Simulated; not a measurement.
Geometry relaxation, with input and output: Sn8HO16 (part 1 of 4)

System: Sn8HO16 (defect cell, 25 atoms in the cell).
Method: DFT PBE, scalar-relativistic, plane waves, PAW, spin-polarised.

The structure derives from a Materials Project entry. It belongs to a series of runs on one base structure; here: H interstitial, charge +0, atoms relaxed at the host's cell.

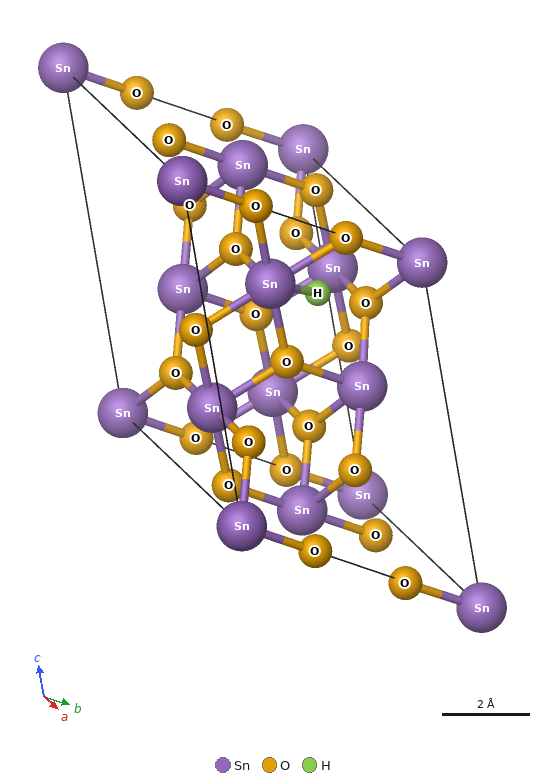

Fig. 1: The structure as given in the input (ball-and-stick view of the cell of the calculation, seen at an oblique angle). An atom can appear more than once, as a periodic image.

### Input
```yaml
crystal:
  lattice:
    - [4.827190347, -4.827190347, 0.0]
    - [-4.827190347, -4.827190347, 0.0]
    - [0.0, 4.827190347, -6.4763044993]
  atoms:
    - { symbol: Sn, position: [0.625, 0.125, 0.25] }
    - { symbol: Sn, position: [0.375, 0.875, 0.75] }
    - { symbol: Sn, position: [0.125, 0.625, 0.25] }
    - { symbol: Sn, position: [0.864616745, 0.3713832665, 0.7455756412], spin: 0.2 }
    - { symbol: Sn, position: [0.25, 0.25, 0.5] }
    - { symbol: Sn, position: [0.0, 1.0, 0.0] }
    - { symbol: Sn, position: [0.75, 0.75, 0.5] }
    - { symbol: Sn, position: [0.5, 0.5, 0.0] }
    - { symbol: O, position: [0.3184234766, 0.125, 0.25] }
    - { symbol: O, position: [0.0684234766, 0.875, 0.75] }
    - { symbol: O, position: [0.8184234766, 0.625, 0.25] }
    - { symbol: O, position: [0.5684234766, 0.375, 0.75] }
    - { symbol: O, position: [0.9315765234, 0.125, 0.25] }
    - { symbol: O, position: [0.6751016209, 0.8630878534, 0.7437845784], spin: 0.2 }
    - { symbol: O, position: [0.4315765234, 0.625, 0.25] }
    - { symbol: O, position: [0.1815765234, 0.375, 0.75] }
    - { symbol: O, position: [0.7480889451, 0.4361914922, 0.4970192728], spin: 0.2 }
    - { symbol: O, position: [0.5, 0.1934234766, 0.0] }
    - { symbol: O, position: [0.25, 0.9434234766, 0.5] }
    - { symbol: O, position: [-0.0145144142, 0.687823408, -0.0073167526], spin: 0.2 }
    - { symbol: O, position: [0.75, 0.0565765234, 0.5] }
    - { symbol: O, position: [0.5, 0.8065765234, 0.0] }
    - { symbol: O, position: [0.25, 0.5565765234, 0.5] }
    - { symbol: O, position: [0.0, 0.3065765234, 0.0] }
    - { symbol: H, position: [0.7675612684, 0.6170466697, 0.7450579783], spin: 0.2 }
  host:
    lattice:
      - [4.827190347, 0.0, 0.0]
      - [0.0, 4.827190347, 0.0]
      - [0.0, 0.0, 3.2381522497]
    atoms:
      - { symbol: Sn, position: [0.5, 0.5, 0.5] }
      - { symbol: Sn, position: [0.0, 0.0, 0.0] }
      - { symbol: O, position: [0.1934234766, 0.8065765234, 0.5] }
      - { symbol: O, position: [0.8065765234, 0.1934234766, 0.5] }
      - { symbol: O, position: [0.3065765234, 0.3065765234, 0.0] }
      - { symbol: O, position: [0.6934234766, 0.6934234766, 0.0] }
basis:
  ecutwfc: 420
  xc_grid: 2
kpoints:
  mp_grid: { grid: [3, 3, 3], shift: [0.0, 0.0, 0.0] }
hamiltonian:
  xc: pbe
scf:
  occupations: { method: gaussian, width: 0.01 }
output:
  forces: true
  stress: false
  eigenvalues: true
  populations: true
  charged_corrections:
    defect_position: [0.775, 0.625, 0.75]
    epsilon: [[14.0248, 0.0, 0.0], [0.0, 14.0248, 0.0], [0.0, 0.0, 10.8937]]
  write_density: true
  write_potential: true
  elf: true
  volumetric_format: npy
magnetization:
  spin_polarized: true
relax:
  adjacent_minimum: "off"
  f_tol: 0.025
  max_steps: 45
```

Command:
```bash
dft run input.yaml --threads 4 --pin off --max-ram 10240MiB --backend cpu --events-out ev --progress --plain --runs-dir out
```

### What the program printed
```
Engine: dft, x86_64-unknown-linux-gnu
Pseudopotentials: kind: paw
Pseudopotential: Sn, paw, valence charge 14, recommended cutoff 420 eV (normal), Sn.paw
Pseudopotential: O, paw, valence charge 6, recommended cutoff 420 eV (normal), O.paw
Pseudopotential: H, paw, valence charge 1, recommended cutoff 420 eV (normal), H.paw
Functional definition: PBE
  parameter kappa = 0.804
  parameter beta = 0.06672455060314922
  exchange = pbe_x(kappa = kappa, mu = beta*pi^2/3)
  correlation = pbe_c(beta = beta)
Crystal: 25 atoms, lattice volume = 301.819 Å³
Basis set: ecut = 420 eV, 5921 PW (Γ), exchange–correlation on 96×96×108 points (8 copies of the dense FFT grid, shifted against one another)
Bands: 130, of which v1, the nominal top of the filled ones, is band 105 counted from 1 (104 counted from 0)
Symmetry: 1 space group operations
Space group: P1 (ITA 1), of the structure as read, at distance tolerance 6.7e-5 Å
Magnetic group: BNS 1.1 (UNI 1), of the structure as read, at distance tolerance 6.7e-5 Å
k-points: 14 of 27 (time reversal used)
Non-local potential: Sn, projectors of the file, l = 0: 2, l = 1: 2, l = 2: 2, l = 3: 2
Non-local potential: O, projectors of the file, l = 0: 2, l = 1: 2, l = 2: 1
Non-local potential: H, projectors of the file, l = 0: 2, l = 1: 1
PAW form: soft (Blöchl's): semilocal exchange-correlation on the pseudo side does not see the compensation charge
PAW one-centre angular grid: Sn, 590 points (default); XC on 64 Gauss nodes
PAW one-centre angular grid: O, 110 points (default); XC on 64 Gauss nodes
PAW one-centre angular grid: H, 110 points (default); XC on 64 Gauss nodes
Initial density: superposition of atomic densities (chi_scale 0.1, normalization cell, long waves kept (reshape's long-wave potential 0.03 eV rms))
Starting moments: Σ|m| = 1 μB on 5 of 25 sites
Initial wavefunctions: pseudopotential atomic-orbital guess
Functional: x = pbe(κ = 0.804, μ = 0.2195149727645171), c = pbe(β = 0.06672455060314922)
SCF iter   1: F=—  HF=-57288.133411 eV  |F-HF|=—  |Δ(HF+E_count)|=         —  Δρ=4.29e-2 (↑4.03e-2 ↓4.29e-2)  dr2=1.48e1  dr2_m=9.03e-2  M=0.185 μB ∫|m|=0.320 μB  β_m=0.30  ethr=3.10e-3  ⟨swp⟩=5.3  Hψ=13807  notcnv=0  defer=172
preconditioner: auto → Resta (q_TF=auto, 2.566 Å⁻¹)  ε∞=3.4  [insulator: Δε(μ)=0.184 eV  Ē_g=19.772 eV  σ=0.010 eV  W_gap=0.51  n_scr=84 (ndim 8)  ℏωp=30.9 eV  f_vac=0.000  D(μ)=4.40/eV (n_scr^D=22)  ε∞_Penn≈3.4]
spin=Collinear: Resta preconditioning applied to the charge; magnetization (m = ρ↑ − ρ↓) channel mixes plain (no charge-response kernel on spin).
SCF iter   2: F=—  HF=-57285.536956 eV  |F-HF|=—  |Δ(HF+E_count)|=    2.60e0  Δρ=2.76e-2 (↑2.60e-2 ↓2.76e-2)  dr2=5.30e0  dr2_m=4.75e-2  M=0.185 μB ∫|m|=0.306 μB  β_m=0.30  ethr=3.10e-3  ⟨swp⟩=2.9  Hψ=5897  notcnv=0  defer=494
SCF iter   3: F=—  HF=-57284.410678 eV  |F-HF|=—  |Δ(HF+E_count)|=    1.13e0  Δρ=1.22e-2 (↑1.21e-2 ↓1.22e-2)  dr2=7.84e-1  dr2_m=2.56e-2  M=0.185 μB ∫|m|=0.290 μB  β_m=0.30  ethr=2.54e-3  ⟨swp⟩=2.7  Hψ=5835  notcnv=0  defer=494
SCF iter   4: F=—  HF=-57284.297563 eV  |F-HF|=—  |Δ(HF+E_count)|=   1.13e-1  Δρ=3.49e-3 (↑3.49e-3 ↓2.89e-3)  dr2=3.89e-2  dr2_m=1.42e-2  M=0.185 μB ∫|m|=0.270 μB  β_m=0.30  ethr=3.75e-4  ⟨swp⟩=3.0  Hψ=6897  notcnv=0  defer=494
SCF iter   5: F=—  HF=-57284.312305 eV  |F-HF|=—  |Δ(HF+E_count)|=   1.47e-2  Δρ=2.30e-3 (↑2.30e-3 ↓2.17e-3)  dr2=1.61e-2  dr2_m=7.76e-3  M=0.185 μB ∫|m|=0.262 μB  β_m=0.30  ethr=1.86e-5  ⟨swp⟩=2.0  Hψ=3814  notcnv=0  defer=494
SCF iter   6: F=—  HF=-57284.327935 eV  |F-HF|=—  |Δ(HF+E_count)|=   1.56e-2  Δρ=1.45e-3 (↑1.25e-3 ↓1.45e-3)  dr2=2.19e-3  dr2_m=4.31e-3  M=0.185 μB ∫|m|=0.256 μB  β_m=0.30  ethr=7.72e-6  ⟨swp⟩=2.9  Hψ=6363  notcnv=0  defer=494
SCF iter   7: F=—  HF=-57284.330165 eV  |F-HF|=—  |Δ(HF+E_count)|=   2.23e-3  Δρ=9.73e-4 (↑9.73e-4 ↓9.49e-4)  dr2=3.80e-4  dr2_m=2.44e-3  M=0.185 μB ∫|m|=0.250 μB  β_m=0.30  ethr=1.05e-6  ⟨swp⟩=2.0  Hψ=4904  notcnv=0  defer=494
Mixer restart at iter 7: flushing history
spin-set hold released at iteration 7 (site moments contracting): the magnetisation degrees of freedom join the quasi-Newton model from the next iteration; the mixer history was flushed
SCF iter   8: F=—  HF=-57284.330594 eV  |F-HF|=—  |Δ(HF+E_count)|=   4.29e-4  Δρ=7.31e-4 (↑7.26e-4 ↓7.31e-4)  dr2=1.96e-4  dr2_m=1.41e-3  M=0.185 μB ∫|m|=0.245 μB  β_m=0.65  ethr=1.82e-7  ⟨swp⟩=2.6  Hψ=6038  notcnv=0  defer=494
SCF iter   9: F=—  HF=-57284.331472 eV  |F-HF|=—  |Δ(HF+E_count)|=   8.78e-4  Δρ=4.57e-4 (↑4.57e-4 ↓2.62e-4)  dr2=1.95e-4  dr2_m=3.49e-4  M=0.147 μB ∫|m|=0.205 μB  β_m=0.82  ethr=9.38e-8  ⟨swp⟩=2.6  Hψ=6282  notcnv=0  defer=494
SCF iter  10: F=—  HF=-57284.331803 eV  |F-HF|=—  |Δ(HF+E_count)|=   3.31e-4  Δρ=5.41e-4 (↑5.41e-4 ↓4.20e-4)  dr2=8.64e-5  dr2_m=6.32e-4  M=0.116 μB ∫|m|=0.177 μB  β_m=0.57  ethr=9.31e-8  ⟨swp⟩=2.0  Hψ=4605  notcnv=0  defer=494
SCF iter  11: F=-57284.332969 eV  HF=-57284.332923 eV  |F-HF|=4.51e-5  |Δ(HF+E_count)|=   1.12e-3  Δρ=2.07e-4 (↑1.58e-4 ↓2.07e-4)  dr2=6.21e-5  dr2_m=7.81e-5  M=0.111 μB ∫|m|=0.149 μB  β_m=0.80  ethr=4.14e-8  ⟨swp⟩=3.0  Hψ=7326  notcnv=0  defer=494
SCF iter  12: F=-57284.333024 eV  HF=-57284.333047 eV  |F-HF|=2.28e-5  |Δ(HF+E_count)|=   1.23e-4  Δρ=1.40e-4 (↑1.40e-4 ↓1.34e-4)  dr2=6.90e-5  dr2_m=3.28e-5  M=0.111 μB ∫|m|=0.144 μB  β_m=0.79  ethr=2.97e-8  ⟨swp⟩=2.5  Hψ=6492  notcnv=0  defer=494
SCF iter  13: F=-57284.333044 eV  HF=-57284.333012 eV  |F-HF|=3.20e-5  |Δ(HF+E_count)|=   3.46e-5  Δρ=1.73e-4 (↑1.73e-4 ↓1.13e-4)  dr2=2.70e-5  dr2_m=5.38e-5  M=0.111 μB ∫|m|=0.145 μB  β_m=0.69  ethr=2.97e-8  ⟨swp⟩=2.0  Hψ=4992  notcnv=0  defer=494
SCF iter  14: F=-57284.333115 eV  HF=-57284.333117 eV  |F-HF|=1.94e-6  |Δ(HF+E_count)|=   1.05e-4  Δρ=2.84e-5 (↑2.22e-5 ↓2.84e-5)  dr2=2.84e-6  dr2_m=1.00e-6  M=0.111 μB ∫|m|=0.135 μB  β_m=0.72  ethr=7.48e-9  ⟨swp⟩=22.9  Hψ=44371  notcnv=0
SCF iter  15: F=-57284.333110 eV  HF=-57284.333108 eV  |F-HF|=2.11e-6  |Δ(HF+E_count)|=   8.74e-6  Δρ=6.08e-5 (↑6.08e-5 ↓3.70e-5)  dr2=3.74e-6  dr2_m=6.42e-6  M=0.111 μB ∫|m|=0.132 μB  β_m=0.66  ethr=1.36e-9  ⟨swp⟩=14.0  Hψ=31128  notcnv=0  recentre
SCF iter  16: F=-57284.333117 eV  HF=-57284.333117 eV  |F-HF|=1.88e-8  |Δ(HF+E_count)|=   8.74e-6  Δρ=7.44e-6 (↑7.44e-6 ↓4.74e-6)  dr2=8.77e-8  dr2_m=8.84e-8  M=0.111 μB ∫|m|=0.135 μB  β_m=0.64  ethr=1.36e-9  ⟨swp⟩=13.7  Hψ=31044  notcnv=0
SCF iter  17: F=-57284.333117 eV  HF=-57284.333117 eV  |F-HF|=3.54e-9  |Δ(HF+E_count)|=   1.54e-7  Δρ=1.57e-6 (↑1.57e-6 ↓1.41e-6)  dr2=3.38e-9  dr2_m=5.25e-9  M=0.111 μB ∫|m|=0.135 μB  ethr=4.19e-11  ⟨swp⟩=10.6  Hψ=23993  notcnv=0
at 1 of the mixer's solves, the last at iteration 10, it left a direction of its history that read negative out of its fit and stepped the other way along it
SCF 1 converged in 17 iterations: F = -57284.333117 eV  dr2 = 3.38e-9
  greatest PAW one-centre occupation: 0.996 electrons in one spin orbital (limit 2), on the Sn atom at site 3 (counted from 0), in its partial waves of l = 2
relax step   1: F+E_penalty+E_count = -57284.33311680 eV  Δ(F+E_penalty+E_count) = +0.000e0 eV  max|allowed force component| = 3.616e0 eV/Å  Δτ_max = 0.0000 Å  (17 SCF iters, dr2 threshold 1.56e-5 eV, accepted)
Initial density: handed on by an earlier stage of this run
Starting moments: Σ|m| = 1 μB on 5 of 25 sites; this step starts from the density that it was given
Initial wavefunctions: those handed on with the density
iter 1 solved again at ethr=2.22e-4 eV; its pass at ethr=3.10e-3 eV (dr2=4.65e-1 eV) is discarded
SCF iter   1: F=—  HF=-57285.166247 eV  |F-HF|=—  |Δ(HF+E_count)|=         —  Δρ=6.51e-3 (↑6.51e-3 ↓6.16e-3)  dr2=4.68e-1  dr2_m=3.49e-3  M=0.111 μB ∫|m|=0.124 μB  β_m=0.30  ethr=2.22e-4  ⟨swp⟩=1.0  Hψ=12224  notcnv=0  defer=494
preconditioner: auto → Resta (q_TF=auto, 2.566 Å⁻¹)  ε∞=3.6  [insulator: Δε(μ)=0.021 eV  Ē_g=19.321 eV  σ=0.010 eV  W_gap=0.57  n_scr=84 (ndim 8)  ℏωp=30.9 eV  f_vac=0.032  D(μ)=5.60/eV (n_scr^D=30)  ε∞_Penn≈3.6]
spin=Collinear: Resta preconditioning applied to the charge; magnetization (m = ρ↑ − ρ↓) channel mixes plain (no charge-response kernel on spin).
SCF iter   2: F=—  HF=-57285.077776 eV  |F-HF|=—  |Δ(HF+E_count)|=   8.85e-2  Δρ=3.69e-3 (↑3.69e-3 ↓3.65e-3)  dr2=1.27e-1  dr2_m=1.59e-3  M=0.111 μB ∫|m|=0.122 μB  β_m=0.45  ethr=2.22e-4  ⟨swp⟩=2.0  Hψ=4715  notcnv=0  defer=494
SCF iter   3: F=—  HF=-57285.048762 eV  |F-HF|=—  |Δ(HF+E_count)|=   2.90e-2  Δρ=1.19e-3 (↑1.06e-3 ↓1.19e-3)  dr2=9.15e-3  dr2_m=2.44e-4  M=0.111 μB ∫|m|=0.119 μB  β_m=0.48  ethr=6.10e-5  ⟨swp⟩=3.0  Hψ=6380  notcnv=0  defer=494
SCF iter   4: F=—  HF=-57285.048107 eV  |F-HF|=—  |Δ(HF+E_count)|=   6.55e-4  Δρ=5.15e-4 (↑4.77e-4 ↓5.15e-4)  dr2=2.09e-3  dr2_m=6.03e-5  M=0.111 μB ∫|m|=0.119 μB  β_m=0.68  ethr=4.38e-6  ⟨swp⟩=2.0  Hψ=5543  notcnv=0  defer=494
SCF iter   5: F=—  HF=-57285.048302 eV  |F-HF|=—  |Δ(HF+E_count)|=   1.95e-4  Δρ=2.31e-4 (↑2.06e-4 ↓2.31e-4)  dr2=5.57e-4  dr2_m=4.84e-6  M=0.111 μB ∫|m|=0.119 μB  β_m=0.60  ethr=1.00e-6  ⟨swp⟩=2.0  Hψ=5777  notcnv=0  defer=494
iter 6 did not close the SCF: its close was put off for a magnetic moment that had not settled (scf_convergence_deferred on its scf_iter line)
SCF iter   6: F=-57285.048220 eV  HF=-57285.048222 eV  |F-HF|=2.86e-6  |Δ(HF+E_count)|=   7.96e-5  Δρ=7.66e-5 (↑7.66e-5 ↓6.14e-5)  dr2=4.01e-5  dr2_m=2.07e-6  M=0.111 μB ∫|m|=0.119 μB  β_m=0.70  ethr=4.78e-8  ⟨swp⟩=19.1  Hψ=34618  notcnv=0
iter 7 did not close the SCF: its close was put off for a magnetic moment that had not settled (scf_convergence_deferred on its scf_iter line)
SCF iter   7: F=-57285.048232 eV  HF=-57285.048233 eV  |F-HF|=7.48e-7  |Δ(HF+E_count)|=   1.03e-5  Δρ=2.58e-5 (↑2.58e-5 ↓2.46e-5)  dr2=6.05e-6  dr2_m=3.29e-7  M=0.111 μB ∫|m|=0.119 μB  β_m=0.72  ethr=1.92e-8  ⟨swp⟩=11.1  Hψ=29838  notcnv=0
SCF iter   8: F=-57285.048235 eV  HF=-57285.048235 eV  |F-HF|=4.44e-9  |Δ(HF+E_count)|=   1.93e-6  Δρ=1.20e-5 (↑1.03e-5 ↓1.20e-5)  dr2=1.07e-6  dr2_m=8.76e-8  M=0.111 μB ∫|m|=0.119 μB  ethr=2.90e-9  ⟨swp⟩=9.0  Hψ=26895  notcnv=0
SCF 2 converged in 8 iterations: F = -57285.048235 eV  dr2 = 1.07e-6
[... from here on the iterations of each SCF are left out, up to the last one ...]
relax step   2: F+E_penalty+E_count = -57285.04823469 eV  Δ(F+E_penalty+E_count) = -7.151e-1 eV  max|allowed force component| = 1.964e0 eV/Å  Δτ_max = 0.1971 Å  (8 SCF iters, dr2 threshold 1.00e-4 eV, accepted)
preconditioner: auto → Kerker (q_TF=auto, 2.566 Å⁻¹)  [metal: Δε(μ)=0.009 eV  Ē_g=19.350 eV  σ=0.010 eV  W_gap=0.40  n_scr=84 (ndim 8)  ℏωp=30.9 eV  f_vac=0.032  D(μ)=8.78/eV (n_scr^D=60)]
spin=Collinear: Kerker preconditioning applied to the charge; magnetization (m = ρ↑ − ρ↓) channel mixes plain (no charge-response kernel on spin).
preconditioner: auto → Resta (q_TF=auto, 2.566 Å⁻¹)  ε∞=3.6  [insulator: Δε(μ)=0.015 eV  Ē_g=19.337 eV  σ=0.010 eV  W_gap=0.61  n_scr=84 (ndim 8)  ℏωp=30.9 eV  f_vac=0.033  D(μ)=8.33/eV (n_scr^D=60)  ε∞_Penn≈3.6]
spin=Collinear: Resta preconditioning applied to the charge; magnetization (m = ρ↑ − ρ↓) channel mixes plain (no charge-response kernel on spin).
WARN: the starting moments were not kept: the SCF closed with an absolute magnetisation of 4.3e-4 μB, where they sum to 1 μB in size (5 sites). That is at most 0.1 of that sum. Measured as dr2_m measures the in/out step, that magnetisation stands 7.8e-9 eV from none, at or under the dr2_threshold of 1.0e-4 eV: it is no larger than a step whose dr2_m would equal this threshold. The system may hold no moment; this SCF shows only that its start led to no more than that. This SCF took its magnetisation from the state that an earlier stage of the run handed on, and the starting moments (crystal.atoms[].spin, magnetization.per_species, magnetization.initial_magnetization, or on a non-collinear deck that types none of these the spinor_matrix: blocks that start its atoms; where the total moment is fixed, keep their sum and leave initial_magnetization as it is) reach it only through that state. Under a hybrid functional, moments that its semilocal warm-up loses can be held through it (magnetization.spin_locking: {lock_spins: true, release_at_the_exchange_loop: true}, refused in a deck that types no crystal.atoms[].spin or magnetization.per_species, and beside md: or magnetic_configurations:, beside output.atomic_orbital_hamiltonian at one k-point under exchange of full range, and beside output.current_voltage). To try another start, change the starting moments or, where the run itself opened from a saved state (the deck's checkpoint.read, a session's seed or a resume), run it without that state.
SCF 3 converged in 7 iterations: F = -57285.949050 eV  dr2 = 1.01e-5
relax step   3: F+E_penalty+E_count = -57285.94904968 eV  Δ(F+E_penalty+E_count) = -9.008e-1 eV  max|allowed force component| = 3.308e0 eV/Å  Δτ_max = 0.1955 Å  (7 SCF iters, dr2 threshold 1.00e-4 eV, accepted)
preconditioner: auto → Resta (q_TF=auto, 2.566 Å⁻¹)  ε∞=3.5  [insulator: Δε(μ)=0.016 eV  Ē_g=19.441 eV  σ=0.010 eV  W_gap=0.64  n_scr=84 (ndim 8)  ℏωp=30.9 eV  f_vac=0.033  D(μ)=8.42/eV (n_scr^D=60)  ε∞_Penn≈3.5]
spin=Collinear: Resta preconditioning applied to the charge; magnetization (m = ρ↑ − ρ↓) channel mixes plain (no charge-response kernel on spin).
the starting moments were not kept: the SCF closed with an absolute magnetisation of 6.7e-4 μB, where they sum to 1 μB in size (5 sites). That is at most 0.1 of that sum. Measured as dr2_m measures the in/out step, that magnetisation stands 2.3e-8 eV from none, at or under the dr2_threshold of 1.0e-4 eV: it is no larger than a step whose dr2_m would equal this threshold.
SCF 4 converged in 6 iterations: F = -57286.939901 eV  dr2 = 1.24e-5
relax step   4: F+E_penalty+E_count = -57286.93990069 eV  Δ(F+E_penalty+E_count) = -9.909e-1 eV  max|allowed force component| = 1.605e0 eV/Å  Δτ_max = 0.1964 Å  (6 SCF iters, dr2 threshold 1.00e-4 eV, accepted)
preconditioner: auto → Resta (q_TF=auto, 2.566 Å⁻¹)  ε∞=3.5  [insulator: Δε(μ)=0.028 eV  Ē_g=19.505 eV  σ=0.010 eV  W_gap=0.73  n_scr=84 (ndim 8)  ℏωp=30.9 eV  f_vac=0.034  D(μ)=6.68/eV (n_scr^D=36)  ε∞_Penn≈3.5]
spin=Collinear: Resta preconditioning applied to the charge; magnetization (m = ρ↑ − ρ↓) channel mixes plain (no charge-response kernel on spin).
the starting moments were not kept: the SCF closed with an absolute magnetisation of 2.2e-4 μB, where they sum to 1 μB in size (5 sites). That is at most 0.1 of that sum. Measured as dr2_m measures the in/out step, that magnetisation stands 1.0e-8 eV from none, at or under the dr2_threshold of 1.0e-4 eV: it is no larger than a step whose dr2_m would equal this threshold.
SCF 5 converged in 6 iterations: F = -57287.077098 eV  dr2 = 1.62e-5
```

Cost: the PBE relaxation behind this (25 atoms in its input) needed 4.2 min (wall time) on 4 threads of Intel Xeon 6975P-C (Granite Rapids), with a peak memory of 1.6 GiB. The machine was shared with other jobs. The program was a development build.
